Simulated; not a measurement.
# How fast states decay through KCl, part 2 of 3

Aim: the decay constants that govern tunnelling through KCl.

PBE DFT, plane waves, PAW files (the session's first sound run).

So far, decay constant at the filling level, zone centre (Å⁻¹): step 3 (complex bands, plane (001), k-mesh 6×6×6) 0.356.

## (5) Decaying states in the gap, plane (110), k-mesh 8×8×8

Level of this step: PBE DFT, plane waves, PAW files; complex bands by layer matching along the plane's normal.

The same for the (110) plane, at (0, 0), (-0.5, -0.5) and (0.5, 0), to see how the decay depends on direction.

The input, input.yaml:

```yaml
crystal:
  lattice:
    - [3.839196, 0.0, 0.0]
    - [0.0, 5.4294430518, 0.0]
    - [0.0, 2.7147215259, 2.7147215259]
  atoms:
    - { symbol: K, position: [0.0, 0.0, 0.0] }
    - { symbol: Cl, position: [0.5, 0.5, 0.0] }
kpoints:
  mp_grid: { grid: [8, 8, 8] }
scf:
  occupations: { method: fixed }
hamiltonian:
  xc: pbe
output:
  eigenvalues: true
  transmission:
    leads: [[0, 0]]
    kpoints: [[0.0, 0.0], [-0.5, -0.5], [0.5, 0.0]]
    e_range: [-1.0, 5.8]
    de: 0.14
```

On the command line:

```sh
> dft run input.yaml --threads 2 --pin off --max-ram 4096MiB --backend cpu --events-out ev --progress --plain --runs-dir out
```

Numbers of over 12 decimals in the logs are rounded to 6 here.

Log:

```text
[...]
Crystal: 2 atoms, lattice volume = 56.588 Å³
Basis set: ecut = 420 eV, 1141 PW (Γ)
Bands: 12, of which v1, the nominal top of the filled ones, is band 8 counted from 1 (7 counted from 0)
Symmetry: 48 space group operations
[...]
k-points: 35 of 512
[...]
SCF iter   1: F=—  HF=-2621.070118 eV  |F-HF|=—  |Δ(HF+E_count)|=         —  Δρ=3.84e-4  dr2=1.33e-4  ethr=1.77e-3  ⟨swp⟩=5.1  Hψ=2319  notcnv=0  defer=46
[...]
SCF iter   6: F=-2621.069949 eV  HF=-2621.069949 eV  |F-HF|=5.56e-10  |Δ(HF+E_count)|=  2.36e-11  Δρ=1.47e-6  dr2=1.74e-9  ethr=4.41e-10  ⟨swp⟩=4.0  Hψ=2194  notcnv=0
SCF 1 converged in 6 iterations: F = -2621.069949 eV  dr2 = 1.74e-9
[...]
transmission: 4 of 12 steps passed
transmission: 8 of 12 steps passed
transmission: 12 of 12 steps passed
SCF converged after 6 iterations
Free energy (F): -2621.069949 eV
[...]
Internal energy: -2621.069949 eV  (E = F + TS)
E sigma→0 (E₀):  -2621.069949 eV
Fermi energy:    2.135176 eV
[...]
--- Band table (eV; the first three rows and the last of 35) ---
  k-point 0: bands = [... 4 lower, -9.3085, 1.9326, 1.9326, 1.9326, 6.9327, 8.6953, 8.6953, 12.6913]
  k-point 1: bands = [... 4 lower, -9.2447, 1.5791, 1.7462, 1.9354, 7.6135, 9.0190, 9.2160, 12.3875]
  k-point 2: bands = [... 4 lower, -9.2113, 1.0852, 1.3683, 1.9780, 8.8025, 9.5203, 10.5140, 11.7586]
  k-point 34: bands = [... 4 lower, -9.4764, 0.8281, 0.8281, 0.8281, 10.9026, 10.9026, 10.9026, 11.9841]
--- Transmission ---
  basis      : 187 plane waves across, 4 finite elements along
  points     : 3, as listed
[...]
crystal 0  : K1Cl1, at the sites [0, 0], period 2.7147 Å: whole cells are its period
[...]
channels       : 0.000000e0 a spin
[...]
slowest decay  : 0.3835 /Å at (0.0000, 0.0000)
```

Elapsed: 34 s, on 2 threads of Arm Neoverse N1, shared host; peak memory 0.44 GiB; 60 s of CPU time.

This step gave:

```yaml
decay_constant_at_the_filling_level_zone_centre: 0.3835 Å⁻¹
decay_constant_at_the_filling_level_slowest_listed_point: 0.3835 Å⁻¹
```

K parallel (0, 0); values up to 1.5 1/Å, a degenerate pair printed once or twice; energies at which all values exceed this have no row. Table of Im kz of the slowest decaying states by energy, zero at the highest filled level on the SCF mesh:

```
energy (eV)  decay 1 (Å⁻¹)  decay 2 (Å⁻¹)  decay 3 (Å⁻¹)  decay 4 (Å⁻¹)
      -1.00          0.372          0.817           1.17           1.31
      -0.02          0.177          0.258          0.561          0.628
       0.96          0.355          0.521          0.596          0.658
       1.94          0.388          0.584          0.590          0.731
       3.06          0.356          0.551          0.580          0.740
       4.04          0.262          0.489          0.533          0.704
       5.02          0.387          0.444          0.560          0.669
```

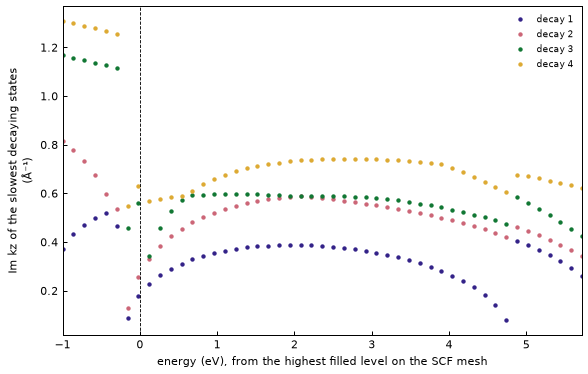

Im kz of the slowest decaying states, plotted against energy.

K parallel (-0.5, -0.5); values up to 1.5 1/Å, a degenerate pair printed once or twice; energies at which all values exceed this have no row. The Im kz of the slowest decaying states by energy, zero at the highest filled level on the SCF mesh:

```csv
energy (eV),decay 1 (Å⁻¹),decay 2 (Å⁻¹),decay 3 (Å⁻¹),decay 4 (Å⁻¹)
-1.00,0.325,1.17,1.38,-
-0.02,0.559,1.21,1.32,-
0.96,0.432,0.609,1.20,1.26
1.94,0.521,0.610,1.18,1.19
3.06,0.548,0.573,1.10,1.13
4.04,0.508,0.533,1.01,1.07
5.02,0.399,0.485,0.912,1.00
```

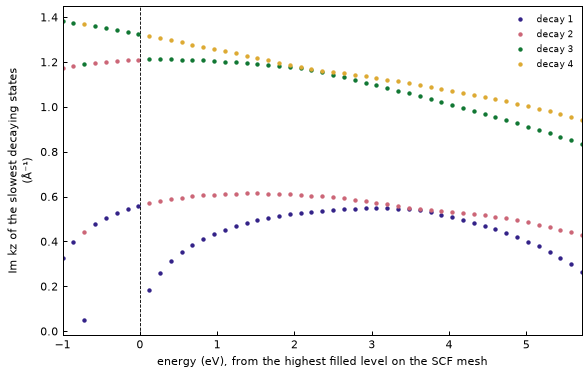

Im kz of the slowest decaying states, plotted against energy.

K parallel (0.5, 0); values up to 1.5 1/Å, a degenerate pair printed once or twice; energies at which all values exceed this have no row. Table of Im kz of the slowest decaying states by energy, zero at the highest filled level on the SCF mesh:

```csv
energy (eV),decay 1 (Å⁻¹),decay 2 (Å⁻¹),decay 3 (Å⁻¹),decay 4 (Å⁻¹)
-1.000,0.402,0.863,-,-
-0.440,0.538,0.777,1.48,-
-0.020,0.270,0.462,0.585,0.597
0.540,0.487,0.620,0.655,1.42
0.960,0.572,0.635,0.703,1.39
1.520,0.644,0.645,0.746,1.35
1.940,0.644,0.683,0.767,1.32
2.500,0.638,0.719,0.788,1.27
3.060,0.626,0.743,0.802,1.22
3.480,0.612,0.755,0.808,1.19
4.040,0.589,0.765,0.813,1.13
4.460,0.567,0.770,0.814,1.06
5.020,0.532,0.773,0.810,0.956
5.440,0.500,0.774,0.803,0.876
```

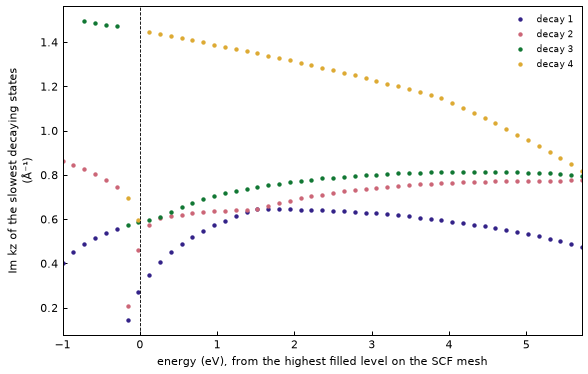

Im kz of the slowest decaying states, plotted against energy.

At the listed wavevectors the last open channel is at -0.02 eV and the next at +4.88 eV on the grid. At +2.36 eV, the grid energy nearest the filling level (the middle of the gap on the SCF mesh), the slowest state at the listed wavevectors decays with κ = 0.384 Å⁻¹, its amplitude falling by e over 2.6 Å; the first such run, plane (001), gave 0.356 Å⁻¹.

## (6) Complex bands, plane (111), k-mesh 10×10×10

The same for the (111) plane, at (0, 0), (0, -0.5) and (0.5, 0), to see how the decay depends on direction.

The input, input.yaml:

```yaml
crystal:
  lattice:
    - [5.4294430518, 0.0, 0.0]
    - [2.7147215259, 4.7020356113, 0.0]
    - [0.0, 3.1346904075, 2.2165608441]
  atoms:
    - { symbol: K, position: [0.0, 0.0, 0.0] }
    - { symbol: Cl, position: [0.5, 0.0, 0.5] }
kpoints:
  mp_grid: { grid: [10, 10, 10] }
scf:
  occupations: { method: fixed }
hamiltonian:
  xc: pbe
output:
  eigenvalues: true
  transmission:
    leads: [[0, 0]]
    kpoints: [[0.0, 0.0], [0.0, -0.5], [0.5, 0.0]]
    e_range: [-1.0, 5.8]
    de: 0.14
```

Log:

```text
[...]
k-point 55: bands = [... 4 lower, -9.2531, 0.5679, 1.5465, 1.9951, 9.4585, 9.8368, 10.8670, 11.9470]
--- Transmission ---
  basis      : 223 plane waves across, 3 finite elements along
  points     : 3, as listed
[...]
crystal 0  : K1Cl1, at the sites [0, 0], period 2.2166 Å: whole cells are its period
[...]
channels       : 0.000000e0 a spin
[...]
slowest decay  : 0.3858 /Å at (0.0000, 0.0000)
[key lines of the parts left out:]
SCF converged after 6 iterations
Free energy (F): -2621.069956 eV
Fermi energy:    2.135237 eV
```

The job ended after 65 s (2 threads; peak memory 0.52 GiB; 1.9 min of CPU time).

K parallel (0, 0); values up to 1.5 1/Å, a degenerate pair printed once or twice; energies at which all values exceed this have no row. Table of Im kz of the slowest decaying states by energy, zero at the highest filled level on the SCF mesh:

| energy (eV) | decay 1 (Å⁻¹) | decay 2 (Å⁻¹) | decay 3 (Å⁻¹) | decay 4 (Å⁻¹) |
| --- | --- | --- | --- | --- |
| -1.000 | 0.334 | 1.13 | - | - |
| -0.440 | 0.441 | 1.10 | - | - |
| -0.020 | 0.189 | 0.314 | 0.495 | 1.08 |
| 0.540 | 0.323 | 0.533 | 0.544 | 1.07 |
| 0.960 | 0.363 | 0.549 | 0.613 | 1.06 |
| 1.520 | 0.387 | 0.560 | 0.656 | 1.05 |
| 1.940 | 0.391 | 0.562 | 0.667 | 1.03 |
| 2.500 | 0.382 | 0.559 | 0.665 | 1.01 |
| 3.060 | 0.357 | 0.550 | 0.647 | 0.987 |
| 3.480 | 0.326 | 0.540 | 0.626 | 0.966 |
| 4.040 | 0.263 | 0.522 | 0.587 | 0.933 |
| 4.460 | 0.183 | 0.505 | 0.550 | 0.906 |
| 5.020 | 0.478 | 0.486 | 0.864 | 1.00 |
| 5.440 | 0.425 | 0.453 | 0.829 | 0.955 |

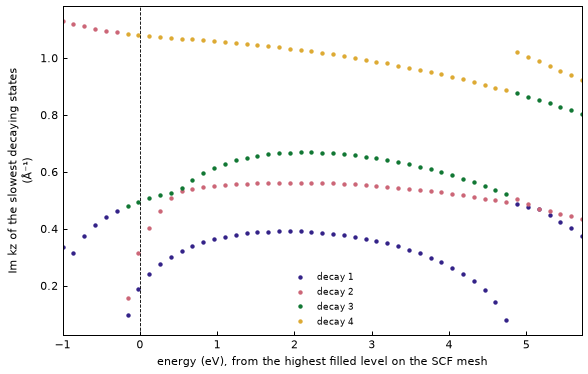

Im kz of the slowest decaying states, plotted against energy.

At the listed wavevectors the last open channel is at -0.02 eV and the next at +4.88 eV on the grid. At +2.36 eV, the grid energy nearest the filling level (the middle of the gap on the SCF mesh), the slowest state at the listed wavevectors decays with κ = 0.386 Å⁻¹, its amplitude falling by e over 2.6 Å; the first such run, plane (001), gave 0.356 Å⁻¹.

## (7) Decay over the two-dimensional zone, plane (111), k-mesh 10×10×10

The listed points could miss the slowest state, so one energy near mid-gap is solved on a mesh of 16×16.

input.yaml, the sections that differ from step 6:

```yaml
output:
  eigenvalues: true
  transmission: { leads: [[0, 0]], kmesh: [16, 16], e_range: [2.4, 2.41], de: 0.05 }
# crystal, kpoints, scf, hamiltonian: as in step 6
```

Log:

```text
[...]
Crystal: 2 atoms, lattice volume = 56.588 Å³
Basis set: ecut = 420 eV, 1141 PW (Γ), FFT grids on a1−a2+a3, a2−a3, a3
Bands: 12, of which v1, the nominal top of the filled ones, is band 8 counted from 1 (7 counted from 0)
Symmetry: 48 space group operations
[...]
k-points: 56 of 1000
[...]
SCF iter   1: F=—  HF=-2621.070102 eV  |F-HF|=—  |Δ(HF+E_count)|=         —  Δρ=3.50e-4  dr2=1.08e-4  ethr=1.77e-3  ⟨swp⟩=5.1  Hψ=3711  notcnv=0  defer=79
[...]
SCF iter   6: F=-2621.069956 eV  HF=-2621.069956 eV  |F-HF|=7.66e-9  |Δ(HF+E_count)|=  7.60e-10  Δρ=3.71e-6  dr2=1.04e-8  ethr=2.31e-10  ⟨swp⟩=3.9  Hψ=3505  notcnv=0
SCF 1 converged in 6 iterations: F = -2621.069956 eV  dr2 = 1.04e-8
[...]
transmission: 12 of 90 steps passed
transmission: 24 of 90 steps passed
[...]
transmission: 90 of 90 steps passed
SCF converged after 6 iterations
Free energy (F): -2621.069956 eV
[...]
Internal energy: -2621.069956 eV  (E = F + TS)
E sigma→0 (E₀):  -2621.069956 eV
Fermi energy:    2.135237 eV
[...]
--- Band table (eV; the first three rows and the last of 56) ---
  k-point 0: bands = [... 4 lower, -9.3085, 1.9326, 1.9326, 1.9326, 6.9326, 8.6953, 8.6953, 12.6913]
  k-point 1: bands = [... 4 lower, -9.2375, 1.6555, 1.8083, 1.8083, 7.5975, 9.1033, 9.1033, 12.4275]
  k-point 2: bands = [... 4 lower, -9.1953, 1.3198, 1.5169, 1.5169, 8.9733, 10.0307, 10.0307, 11.8309]
  k-point 55: bands = [... 4 lower, -9.2531, 0.5679, 1.5465, 1.9951, 9.4585, 9.8368, 10.8670, 11.9470]
--- Transmission ---
  basis      : 223 plane waves across, 3 finite elements along
  points     : 30, standing for a mesh of 16 x 16
[...]
crystal 0  : K1Cl1, at the sites [0, 0], period 2.2166 Å: whole cells are its period
[...]
channels       : 0.000000e0 a spin
[...]
slowest decay  : 0.3848 /Å at (0.0000, 0.0000)
```

It took 47 s on 2 threads; peak memory 0.46 GiB.

Numbers from this step:

```
least decay constant on the mesh : 0.3848 Å⁻¹
```

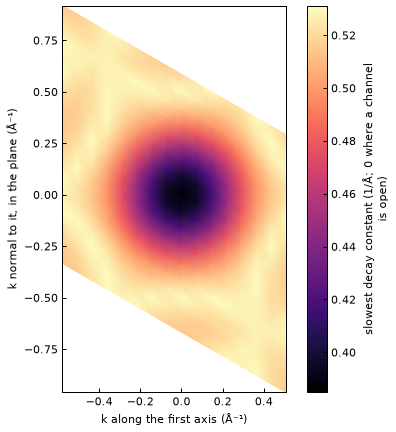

Slowest decay constant (1/Å; 0 where a channel is open) over k1 and k2. At 2.4000 eV from the Fermi level.

The least value on the mesh is 0.385 Å⁻¹ at +2.40 eV. At that energy the listed points give about 0.385 Å⁻¹ by interpolation, so the mesh holds no clearly slower state.

## (8) Band edges at another level, cutoff 850 eV

This step: PBE DFT, plane waves, norm-conserving files.

The edges again with norm-conserving files, at the same atoms. Against that run the cutoff is 850 eV against 420.

The input, input.yaml:

```yaml
crystal:
  lattice:
    - [3.839196, 0.0, 0.0]
    - [0.0, 3.839196, 0.0]
    - [0.0, 0.0, 3.839196]
  atoms:
    - { symbol: K, position: [0.0, 0.0, 0.0] }
    - { symbol: Cl, position: [0.5, 0.5, 0.5] }
kpoints:
  mp_grid: { grid: [6, 6, 6] }
  band_path: { path: [VBM, CBM], npoints: 30 }
scf:
  occupations: { method: fixed }
hamiltonian:
  xc: pbe
  pseudopotentials: { kind: nc }
output:
  eigenvalues: true
```

Log:

```text
[...]
Crystal: 2 atoms, lattice volume = 56.588 Å³
Basis set: ecut = 850 eV, 3191 PW (Γ)
Bands: 12, of which v1, the nominal top of the filled ones, is band 8 counted from 1 (7 counted from 0)
Symmetry: 48 space group operations
[...]
k-points: 20 of 216
[...]
SCF iter   1: F=—  HF=-1219.934948 eV  |F-HF|=—  |Δ(HF+E_count)|=         —  Δρ=4.80e-2  dr2=2.03e0  ethr=3.10e-3  ⟨swp⟩=5.6  Hψ=1507  notcnv=0  defer=27
[...]
SCF iter   7: F=-1219.103024 eV  HF=-1219.103024 eV  |F-HF|=2.16e-8  |Δ(HF+E_count)|=   1.39e-7  Δρ=8.18e-6  dr2=3.90e-8  ethr=6.25e-10  ⟨swp⟩=8.6  Hψ=1682  notcnv=0
SCF 1 converged in 7 iterations: F = -1219.103024 eV  dr2 = 3.90e-8
NSCF: frozen V_eff on 20 k-points
[...]
SCF converged after 7 iterations
Free energy (F): -1219.103024 eV
[...]
Internal energy: -1219.103024 eV  (E = F + TS)
E sigma→0 (E₀):  -1219.103024 eV
Fermi energy:    2.199087 eV
[...]
--- Band table (eV; the first three rows and the last of 20) ---
  k-point 0: bands = [... 4 lower, -9.2449, 1.9966, 1.9966, 1.9966, 6.9969, 8.7614, 8.7614, 12.7566]
  k-point 1: bands = [... 4 lower, -9.2106, 1.5222, 1.9952, 1.9952, 7.6063, 8.9846, 9.2894, 12.6652]
  k-point 2: bands = [... 4 lower, -9.1356, 0.7670, 1.9916, 1.9916, 8.8841, 9.5926, 10.2741, 12.5876]
  k-point 19: bands = [... 4 lower, -9.4128, 0.8930, 0.8930, 0.8930, 10.9687, 10.9687, 10.9687, 12.0475]
```

Elapsed: 9.4 s, on 2 threads; peak memory 0.3 GiB; 14 s of CPU time.

Numbers from this step:

```yaml
free_energy: -1219.1030 eV
fermi_energy: 2.199 eV
gap_on_the_k_mesh: 4.798 eV
gap_on_path: 4.798 eV, by band count; negative where bands overlap
```

Electronic bands along the path, in eV, zero at the Fermi level (highest filled level under fixed occupations); v1 is the highest filled band, c1 the lowest empty one:

```
point     v3     v2     v1    c1    c2    c3
  VBM  -1.19  -1.19   0.00  6.18  7.28  8.90
  CBM  -0.20  -0.20  -0.20  4.80  6.56  6.56
```

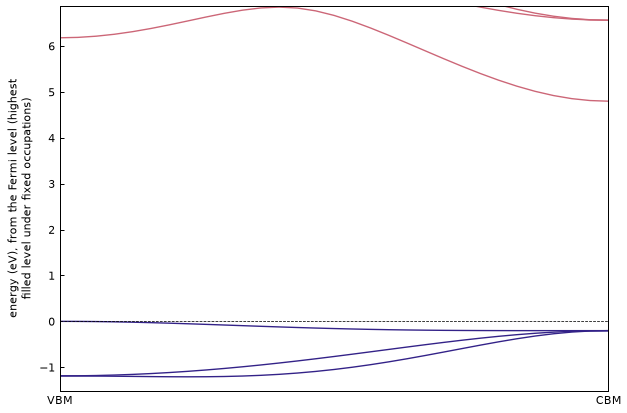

Electronic bands along the path; lines of filled and empty bands in two colours.

The searched edges give 4.80 eV, as on the mesh.

## (9) Complex bands at another level, cutoff 850 eV

This step: PBE DFT, plane waves, norm-conserving files; complex bands by layer matching along the plane's normal.

The complex bands at that level, over its own gap, at (0, 0) and (0, -0.5).

input.yaml, the sections that differ from step 8:

```yaml
kpoints:
  mp_grid: { grid: [6, 6, 6] }
output:
  eigenvalues: true
  transmission:
    leads: [[0, 0]]
    kpoints: [[0.0, 0.0], [0.0, -0.5]]
    e_range: [-1.0, 5.8]
    de: 0.11
# crystal, scf, hamiltonian: as in step 8
```

Log:

```text
[...]
Crystal: 2 atoms, lattice volume = 56.588 Å³
Basis set: ecut = 850 eV, 3191 PW (Γ)
Bands: 12, of which v1, the nominal top of the filled ones, is band 8 counted from 1 (7 counted from 0)
Symmetry: 48 space group operations
[...]
k-points: 20 of 216
[...]
SCF iter   1: F=—  HF=-1219.934948 eV  |F-HF|=—  |Δ(HF+E_count)|=         —  Δρ=4.80e-2  dr2=2.03e0  ethr=3.10e-3  ⟨swp⟩=5.6  Hψ=1507  notcnv=0  defer=27
[...]
SCF iter   7: F=-1219.103024 eV  HF=-1219.103024 eV  |F-HF|=2.16e-8  |Δ(HF+E_count)|=   1.39e-7  Δρ=8.18e-6  dr2=3.90e-8  ethr=6.25e-10  ⟨swp⟩=8.6  Hψ=1682  notcnv=0
SCF 1 converged in 7 iterations: F = -1219.103024 eV  dr2 = 3.90e-8
transmission: 8 of 16 steps passed
transmission: 16 of 16 steps passed
SCF converged after 7 iterations
Free energy (F): -1219.103024 eV
[...]
Internal energy: -1219.103024 eV  (E = F + TS)
E sigma→0 (E₀):  -1219.103024 eV
Fermi energy:    2.199087 eV
[...]
--- Band table (eV; the first three rows and the last of 20) ---
  k-point 0: bands = [... 4 lower, -9.2449, 1.9966, 1.9966, 1.9966, 6.9969, 8.7614, 8.7614, 12.7566]
  k-point 1: bands = [... 4 lower, -9.2106, 1.5222, 1.9952, 1.9952, 7.6063, 8.9846, 9.2894, 12.6652]
  k-point 2: bands = [... 4 lower, -9.1356, 0.7670, 1.9916, 1.9916, 8.8841, 9.5926, 10.2741, 12.5876]
  k-point 19: bands = [... 4 lower, -9.4128, 0.8930, 0.8930, 0.8930, 10.9687, 10.9687, 10.9687, 12.0475]
--- Transmission ---
  basis      : 261 plane waves across, 8 finite elements along
  points     : 2, as listed
[...]
crystal 0  : K1Cl1, at the sites [0, 0], period 3.8392 Å: whole cells are its period
[...]
channels       : 0.000000e0 a spin
[...]
slowest decay  : 0.3565 /Å at (0.0000, 0.0000)
```

Run time: 88 s. Hardware: 2 threads; peak memory 0.78 GiB; 2.6 min of CPU time.

Numbers from this step:

```
decay constant at the filling level, zone centre          : 0.3564 Å⁻¹
decay constant at the filling level, slowest listed point : 0.3565 Å⁻¹
```

K parallel (0, 0); values up to 1.5 1/Å, a degenerate pair printed once or twice; energies at which all values exceed this have no row. Table of Im kz of the slowest decaying states by energy, zero at the highest filled level on the SCF mesh:

```
energy (eV)  decay 1 (Å⁻¹)  decay 2 (Å⁻¹)  decay 3 (Å⁻¹)  decay 4 (Å⁻¹)
     -1.000          0.891           1.08           1.26           1.48
     -0.450          0.866          0.910           1.07           1.42
     -0.010          0.152          0.843          0.936           1.38
      0.540          0.270          0.813           1.08           1.32
      0.980          0.316          0.787           1.11           1.28
      1.530          0.346          0.751           1.13           1.22
      1.970          0.356          0.719           1.13           1.16
      2.520          0.355          0.677           1.09           1.12
      2.960          0.343          0.639           1.04           1.11
      3.510          0.312          0.588          0.957           1.10
      3.950          0.269          0.544          0.889           1.08
      4.500          0.171          0.484          0.794           1.05
      5.050          0.416          0.684           1.02           1.35
      5.490          0.354          0.579          0.993           1.31
```

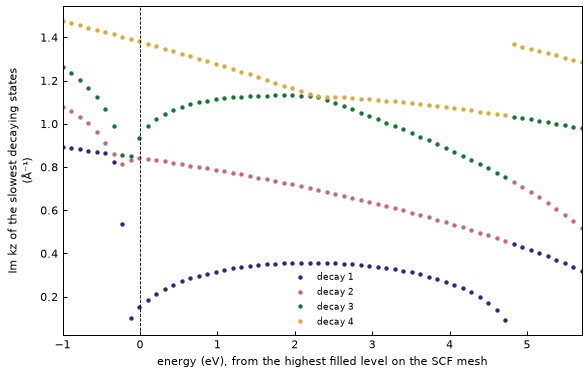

Im kz of the slowest decaying states, plotted against energy.

K parallel (0, -0.5); values up to 1.5 1/Å, a degenerate pair printed once or twice; energies at which all values exceed this have no row. Table of Im kz of the slowest decaying states by energy, zero at the highest filled level on the SCF mesh:

| energy (eV) | decay 1 (Å⁻¹) | decay 2 (Å⁻¹) | decay 3 (Å⁻¹) | decay 4 (Å⁻¹) |
| --- | --- | --- | --- | --- |
| -1.000 | 0.273 | 0.800 | 1.10 | 1.25 |
| -0.450 | 0.470 | 0.508 | 1.06 | 1.23 |
| -0.010 | 0.205 | 0.543 | 1.03 | 1.20 |
| 0.540 | 0.356 | 0.593 | 0.606 | 0.996 |
| 0.980 | 0.417 | 0.615 | 0.709 | 0.967 |
| 1.530 | 0.462 | 0.626 | 0.774 | 0.930 |
| 1.970 | 0.485 | 0.625 | 0.800 | 0.900 |
| 2.520 | 0.502 | 0.613 | 0.816 | 0.861 |
| 2.960 | 0.508 | 0.596 | 0.819 | 0.828 |
| 3.510 | 0.509 | 0.565 | 0.786 | 0.812 |
| 3.950 | 0.504 | 0.531 | 0.750 | 0.800 |
| 4.500 | 0.478 | 0.492 | 0.701 | 0.779 |
| 5.050 | 0.406 | 0.474 | 0.648 | 0.750 |
| 5.490 | 0.326 | 0.453 | 0.602 | 0.707 |

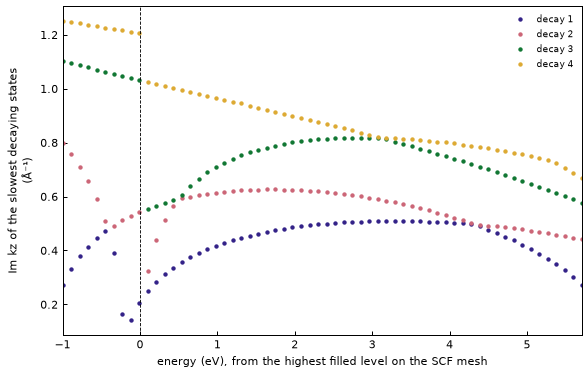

Im kz of the slowest decaying states against energy.

At the listed wavevectors the last open channel is at -0.01 eV and the next at +4.83 eV on the grid. At +2.41 eV, the grid energy nearest the filling level (the middle of the gap on the SCF mesh), the slowest state at the listed wavevectors decays with κ = 0.356 Å⁻¹, its amplitude falling by e over 2.8 Å; the first such run, plane (001), gave 0.356 Å⁻¹ over as many of its listed wavevectors.

(Part 2 of 3 ends here.)

[Logs are printed without paths, hosts, clocks, repeated set-up lines and the standing remarks that a program may print on its own settings, such as how far it seeks lower states.]

[Hosts, paths, dates, database ids (printed as entryN), source tags and the programs' standing remarks are cut or masked in the printed files.]
